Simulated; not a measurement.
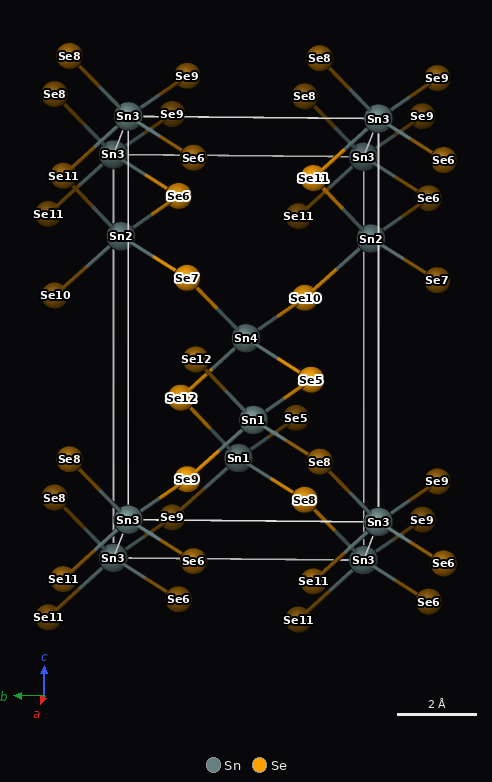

*The input geometry (ball-and-stick view of the cell of the calculation, seen at an oblique angle; neighbours outside the cell are drawn fainter; atoms are numbered from 1 in the order of the input).*

Near neighbours in the crystal (not all of them lie inside the picture): Sn has 4 Se at 2.58 Å; Se has 2 Sn at 2.58 Å.

## Run report: SnSe2, single-point calculation

- system: SnSe2 (12 atoms in the cell)
- method: DFT PBE, scalar-relativistic, plane waves, PAW, no spin polarisation

The structure derives from a Materials Project entry. It belongs to a series of runs on one base structure; here: band edges sought over the zone. Figures and captions count atoms from 1; the log counts them from 0 in places.

**Output**
```
Engine: dft, x86_64-unknown-linux-gnu
Pseudopotentials: kind: paw
Pseudopotential: Sn, paw, valence charge 14, recommended cutoff 420 eV (normal), Sn.paw
Pseudopotential: Se, paw, valence charge 16, recommended cutoff 420 eV (normal), Se.paw
Functional definition: PBE
  parameter kappa = 0.804
  parameter beta = 0.06672455060314922
  exchange = pbe_x(kappa = kappa, mu = beta*pi^2/3)
  correlation = pbe_c(beta = beta)
Crystal: 12 atoms, lattice volume = 418.357 Å³
Basis set: ecut = 420 eV, 8159 PW (Γ), exchange–correlation on 90×90×144 points (8 copies of the dense FFT grid, shifted against one another)
Bands: 111, of which v1, the nominal top of the filled ones, is band 92 counted from 1 (91 counted from 0)
Symmetry: 16 space group operations
Space group: I-42d (ITA 122), of the structure as read, at distance tolerance 7.5e-5 Å
k-points: 30 of 144 (time reversal used)
Non-local potential: Sn, projectors of the file, l = 0: 2, l = 1: 2, l = 2: 2, l = 3: 2
Non-local potential: Se, projectors of the file, l = 0: 2, l = 1: 2, l = 2: 3, l = 3: 1
PAW form: soft (Blöchl's): semilocal exchange-correlation on the pseudo side does not see the compensation charge
PAW one-centre angular grid: Sn, 590 points (default); XC on 64 Gauss nodes
PAW one-centre angular grid: Se, 590 points (default); XC on 64 Gauss nodes
Initial density: read from a saved state, or passed on in memory by an earlier SCF of this step, an earlier step, the calling program or the single point that the run made first
Initial wavefunctions: pseudopotential atomic-orbital guess
Functional: x = pbe(κ = 0.804, μ = 0.2195149727645171), c = pbe(β = 0.06672455060314922)
iter 1 solved again at ethr=2.32e-7 eV; its pass at ethr=3.10e-3 eV (dr2=4.27e-4 eV) is discarded
SCF iter   1: F=—  HF=-67853.199939 eV  |F-HF|=—  |Δ(HF+E_count)|=         —  Δρ=6.60e-7  dr2=1.83e-9  ethr=2.32e-7  ⟨swp⟩=4.3  Hψ=20838  notcnv=0
eigensolver tolerance schedule: the retry pair's looser diagonalisation over-reported the residual by 232866.62 of it (diagonalisation noise at an unbounded share of the residual, at the tolerance the schedule requests for it); recorded, not acted on — ethr = c·dr2/N_el stays at c = 1.0e-1
preconditioner: auto → Resta (q_TF=auto, 2.379 Å⁻¹)  ε∞=3.4  [insulator: Δε(μ)=1.333 eV  Ē_g=9.353 eV  σ=0.020 eV  W_gap=1.00  n_scr=106 (ndim 8)  ℏωp=14.5 eV  f_vac=0.192  D(μ)=0.00/eV (n_scr^D=0)  ε∞_Penn≈3.4]
SCF iter   2: F=—  HF=-67853.199949 eV  |F-HF|=—  |Δ(HF+E_count)|=   9.45e-6  Δρ=3.69e-7  dr2=4.89e-10  ethr=1.00e-12  ⟨swp⟩=9.0  Hψ=14903  notcnv=0
SCF iter   3: F=-67853.199949 eV  HF=-67853.199949 eV  |F-HF|=1.46e-11  |Δ(HF+E_count)|=  1.02e-10  Δρ=2.38e-7  dr2=2.02e-10  ethr=1.00e-12  ⟨swp⟩=1.3  Hψ=6843  notcnv=0
SCF 1 converged in 3 iterations: F = -67853.199949 eV  dr2 = 2.02e-10
  greatest PAW one-centre occupation: 1.000 electrons in one spin orbital (limit 2), on the Se atom at site 9 (counted from 0), in its partial waves of l = 2
NSCF: frozen V_eff on 40 k-points
NSCF: frozen V_eff on 40 k-points
NSCF: frozen V_eff on 38 k-points
NSCF: frozen V_eff on 21 k-points
NSCF: frozen V_eff on 11 k-points
NSCF: frozen V_eff on 9 k-points
NSCF: frozen V_eff on 5 k-points
NSCF: frozen V_eff on 3 k-points
SCF converged after 3 iterations
Free energy (F): -67853.199949 eV
Harris-Foulkes:  -67853.199949 eV  (|F-HF|=1.46e-11)
Internal energy: -67853.199949 eV  (E = F + TS)
E sigma→0 (E₀):  -67853.199949 eV
Fermi energy:    5.032942 eV
--- Per-component energies (eV) ---
  E_band       = -4089.694482
  E_kinetic    = 1685.312006
  E_local      = -28160.684846  (includes V_loc(G=0)·N_el)
  E_nonlocal   = -4889.452583
  E_hartree    = 14062.767702
  E_xc         = -2353.273892
  E_vxc        = -1156.084040  (∫ρ·V_xc dr)
  E_paw        = -31851.202774  (= ΣΔE_a)
  E_vpaw       = 305.684535  (= ΣTr[D̂ρ^β])
  E_aug_tail   = -0.004646  (compensation charges beyond the density's cutoff)
  E_ewald      = -16346.660916
  E_smearing   = -0.000000  (= −TS)
  E_closure    = -0.000000  (closes the sum)
  Σ components = -67853.199949   (vs F -67853.199949, Δ=0.00e0)
--- Forces (eV/Å), atoms counted from 1 ---
  atom   1  Sn    -0.00000000    -0.00000000    -0.00000000
  atom   2  Sn    -0.00000000    -0.00000000    -0.00000000
  atom   3  Sn    -0.00000000     0.00000000    -0.00000000
  atom   4  Sn    -0.00000000     0.00000000    -0.00000000
  atom   5  Se    -0.00000000    -0.00517338     0.00000000
  atom   6  Se    -0.00000000    -0.00517338     0.00000000
  atom   7  Se    -0.00517338    -0.00000000    -0.00000000
  atom   8  Se    -0.00517338    -0.00000000    -0.00000000
  atom   9  Se     0.00517338    -0.00000000    -0.00000000
  atom  10  Se     0.00517338    -0.00000000    -0.00000000
  atom  11  Se     0.00000000     0.00517338    -0.00000000
  atom  12  Se     0.00000000     0.00517338    -0.00000000
  max |Σ_I F_I| component: 3.47e-18 eV/Å
--- Stress (GPa, compression-positive) ---
       -0.029267       0.000000       0.000000
        0.000000      -0.029267      -0.000000
        0.000000      -0.000000       0.034836
  P = ⅓ Tr σ = -0.0079 GPa (-0.079 kbar)
--- Band table (eV; the first three rows and the last of 30) ---
  k-point 0: bands = ["-42.4228", "-42.4228", "-42.4228", "-42.4227", "-42.4227", "-42.4227", "-42.4227", "-42.4227", "-42.4218", "-42.4217", "-42.4217", "-42.4217", "-42.4217", "-42.4217", "-42.4217", "-42.4217", "-42.2730", "-42.2730", "-42.2730", "-42.2730", "-42.2730", "-42.2730", "-42.2730", "-42.2730", "-42.2302", "-42.2302", "-42.2302", "-42.2302", "-42.2301", "-42.2301", "-42.2301", "-42.2301", "-42.1961", "-42.1961", "-42.1961", "-42.1961", "-42.1961", "-42.1961", "-42.1961", "-42.1961", "-16.9034", "-16.8909", "-16.8909", "-16.8877", "-16.8877", "-16.8869", "-16.8869", "-16.8724", "-16.8556", "-16.8556", "-16.8511", "-16.8511", "-16.8259", "-16.8232", "-16.8232", "-16.8221", "-16.8170", "-16.8148", "-16.8148", "-16.8104", "-8.5810", "-7.9406", "-7.9406", "-7.3898", "-7.3898", "-7.3556", "-7.3556", "-7.1014", "-2.9635", "-2.0349", "-2.0349", "-0.8029", "0.8047", "0.8047", "1.4294", "1.4294", "1.5580", "1.7538", "2.5707", "2.5707", "2.6397", "2.6397", "2.9029", "2.9029", "2.9704", "2.9704", "3.0773", "4.0105", "4.0105", "4.0852", "4.0852", "4.3665", "5.6994", "6.2278", "6.2278", "6.7290", "7.2953", "7.3517", "7.3517", "8.5123", "8.5123", "8.8527", "8.8527", "9.5433", "10.5366", "10.5366", "10.8913", "10.9016", "10.9016", "11.0312", "11.0312"]
  k-point 1: bands = ["-42.4228", "-42.4228", "-42.4227", "-42.4227", "-42.4227", "-42.4227", "-42.4227", "-42.4227", "-42.4218", "-42.4218", "-42.4217", "-42.4217", "-42.4217", "-42.4217", "-42.4217", "-42.4217", "-42.2730", "-42.2730", "-42.2730", "-42.2730", "-42.2730", "-42.2730", "-42.2730", "-42.2730", "-42.2302", "-42.2302", "-42.2302", "-42.2302", "-42.2301", "-42.2301", "-42.2301", "-42.2301", "-42.1961", "-42.1961", "-42.1961", "-42.1961", "-42.1961", "-42.1961", "-42.1961", "-42.1961", "-16.9022", "-16.8937", "-16.8903", "-16.8903", "-16.8875", "-16.8875", "-16.8818", "-16.8735", "-16.8549", "-16.8549", "-16.8517", "-16.8517", "-16.8259", "-16.8248", "-16.8213", "-16.8211", "-16.8176", "-16.8171", "-16.8129", "-16.8107", "-8.5366", "-8.2020", "-7.6520", "-7.3848", "-7.3848", "-7.3607", "-7.3607", "-7.1769", "-2.8893", "-2.3885", "-1.6502", "-0.9411", "0.8752", "0.8752", "1.3044", "1.3044", "1.7235", "1.8353", "2.3449", "2.4642", "2.7353", "2.7353", "2.9053", "2.9053", "2.9459", "3.0438", "3.2105", "3.9833", "3.9833", "4.0425", "4.0425", "4.1005", "5.9268", "6.2405", "6.3653", "6.6886", "7.4579", "7.5570", "7.5570", "8.2748", "8.5864", "8.6051", "8.6051", "9.2089", "10.5747", "10.5747", "10.8241", "10.8241", "10.9164", "11.0313", "11.1298"]
  k-point 2: bands = ["-42.4228", "-42.4228", "-42.4227", "-42.4227", "-42.4227", "-42.4227", "-42.4227", "-42.4227", "-42.4218", "-42.4218", "-42.4217", "-42.4217", "-42.4217", "-42.4217", "-42.4217", "-42.4217", "-42.2730", "-42.2730", "-42.2730", "-42.2730", "-42.2730", "-42.2730", "-42.2730", "-42.2730", "-42.2302", "-42.2302", "-42.2302", "-42.2302", "-42.2301", "-42.2301", "-42.2301", "-42.2301", "-42.1961", "-42.1961", "-42.1961", "-42.1961", "-42.1961", "-42.1961", "-42.1961", "-42.1961", "-16.8988", "-16.8988", "-16.8890", "-16.8890", "-16.8890", "-16.8890", "-16.8768", "-16.8768", "-16.8532", "-16.8532", "-16.8532", "-16.8532", "-16.8257", "-16.8257", "-16.8194", "-16.8194", "-16.8191", "-16.8191", "-16.8115", "-16.8115", "-8.4069", "-8.4069", "-7.3789", "-7.3789", "-7.3728", "-7.3728", "-7.3728", "-7.3728", "-2.6848", "-2.6848", "-1.2649", "-1.2649", "1.0660", "1.0660", "1.0660", "1.0660", "2.0559", "2.0559", "2.0994", "2.0994", "2.8673", "2.8673", "2.8673", "2.8673", "2.9807", "2.9807", "3.6292", "3.6292", "3.9769", "3.9769", "3.9769", "3.9769", "6.2078", "6.2078", "6.5598", "6.5598", "7.8571", "7.8571", "8.0615", "8.0615", "8.0615", "8.0615", "8.7573", "8.7573", "10.6807", "10.6807", "10.6807", "10.6807", "11.0455", "11.0455", "11.1311"]
  k-point 29: bands = ["-42.4227", "-42.4227", "-42.4227", "-42.4227", "-42.4227", "-42.4227", "-42.4227", "-42.4227", "-42.4218", "-42.4218", "-42.4218", "-42.4218", "-42.4217", "-42.4217", "-42.4217", "-42.4217", "-42.2730", "-42.2730", "-42.2730", "-42.2730", "-42.2730", "-42.2730", "-42.2730", "-42.2730", "-42.2302", "-42.2302", "-42.2302", "-42.2302", "-42.2302", "-42.2302", "-42.2302", "-42.2302", "-42.1961", "-42.1961", "-42.1961", "-42.1961", "-42.1961", "-42.1961", "-42.1961", "-42.1961", "-16.8960", "-16.8960", "-16.8960", "-16.8960", "-16.8714", "-16.8714", "-16.8714", "-16.8714", "-16.8650", "-16.8650", "-16.8650", "-16.8650", "-16.8213", "-16.8213", "-16.8213", "-16.8213", "-16.8143", "-16.8143", "-16.8143", "-16.8143", "-7.9435", "-7.9435", "-7.9435", "-7.9435", "-7.3623", "-7.3623", "-7.3623", "-7.3623", "-2.1014", "-2.1014", "-2.1014", "-2.1014", "1.1215", "1.1215", "1.1215", "1.1215", "2.3468", "2.3468", "2.3468", "2.3468", "2.4565", "2.4565", "2.4565", "2.4565", "3.8684", "3.8684", "3.8684", "3.8684", "3.9577", "3.9577", "3.9577", "3.9577", "6.2876", "6.2876", "6.2876", "6.2876", "8.1695", "8.1695", "8.1695", "8.1695", "9.2069", "9.2069", "9.2069", "9.2069", "9.4383", "9.4383", "9.4383", "9.4383", "11.9273", "11.9273", "11.9273"]
```

This output came from the following input.

**The input**
```yaml
crystal:
  lattice:
    - [6.356510425, 0.0, 0.0]
    - [0.0, 6.356510425, 0.0]
    - [0.0, 0.0, 10.3540357242]
  atoms:
    - { symbol: Sn, position: [1.0, 0.5, 0.25] }
    - { symbol: Sn, position: [0.5, 0.0, 0.75] }
    - { symbol: Sn, position: [0.0, 0.0, 0.0] }
    - { symbol: Sn, position: [0.5, 0.5, 0.5] }
    - { symbol: Se, position: [0.25, 0.2545551505, 0.375] }
    - { symbol: Se, position: [0.75, 0.7545551505, 0.875] }
    - { symbol: Se, position: [0.2545551505, 0.75, 0.625] }
    - { symbol: Se, position: [0.7545551505, 0.25, 0.125] }
    - { symbol: Se, position: [0.2454448495, 0.75, 0.125] }
    - { symbol: Se, position: [0.7454448495, 0.25, 0.625] }
    - { symbol: Se, position: [0.25, 0.2454448495, 0.875] }
    - { symbol: Se, position: [0.75, 0.7454448495, 0.375] }
basis:
  ecutwfc: 420
kpoints:
  mp_grid: { grid: [6, 6, 4] }
  band_path: { path: [VBM, CBM], npoints: 2 }
hamiltonian:
  xc: pbe
scf:
  occupations: { method: gaussian, width: 0.02 }
output:
  forces: true
  stress: true
  eigenvalues: true
checkpoint:
  read: start.run
  write: ck
  compress: false
  write_wavefunctions: false
  write_every: 100000
```

Launched with:
```bash
dft run input.yaml --threads 2 --pin off --max-ram 5120MiB --backend cpu --events-out ev --progress --plain --runs-dir out
```

**Results in brief**

| quantity | value |
| --- | --- |
| outcome | converged |
| space group (tolerance 0.01 Å) | I-42d (122) |
| electrons treated | 184 |
| free energy | −67853.1999 eV |
| Fermi energy | 5.033 eV |
| gap on the k-point mesh | 1.33 eV |
| gap on the band path | 1.33 eV |
| pressure | −0.01 GPa |
| largest force (length of the vector) | 0.005 eV/Å |
| hardware | 2 threads of Intel Xeon (Granite Rapids), 32 GiB of memory available, shared host |
| wall time | 1.9 min (CPU time 3.9 min) |
| peak memory | 1.5 GiB |
